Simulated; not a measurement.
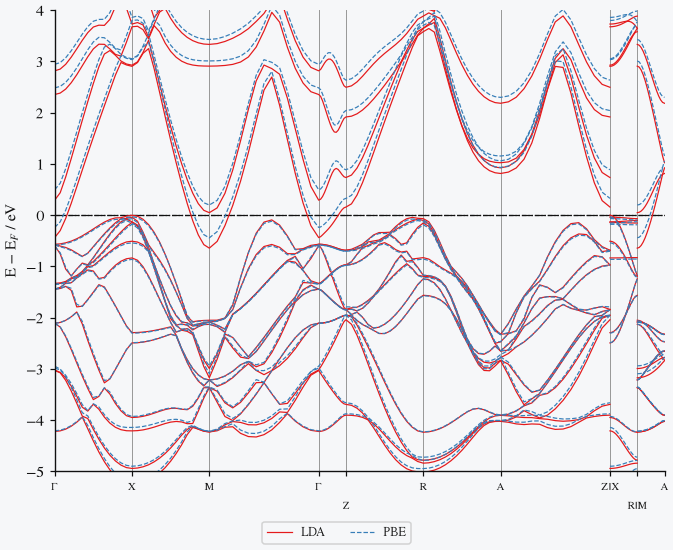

Band structures of MgCd₃Se₄, space group P4/mmm (No. 123), 8 atoms in the cell, by two methods on the same cell. Each is counted from its own Fermi level.

Q: How do the methods compare?

A: Both give a metal. The 8 bands that come within 1 eV of the Fermi level differ by 0.05 eV on average and by 0.20 eV at most (at Γ).

Settings. LDA: DFT LDA, scalar-relativistic, plane waves, PAW, no spin polarisation, 10×10×4 k mesh, 420 eV cutoff, Gaussian smearing of 0.1 eV. PBE: DFT PBE, scalar-relativistic, plane waves, PAW, no spin polarisation, 10×10×4 k mesh, 420 eV cutoff, Gaussian smearing of 0.1 eV.

The structure is an invented one, so it need not be a known or stable phase.

Time and hardware: of two timed runs behind this (inputs of 8 atoms), the shorter took 3.3 min of wall time and the longer 3.4 min, on one thread of Arm Neoverse V2. The hosts were shared, so the times are rough. The program was a development build.
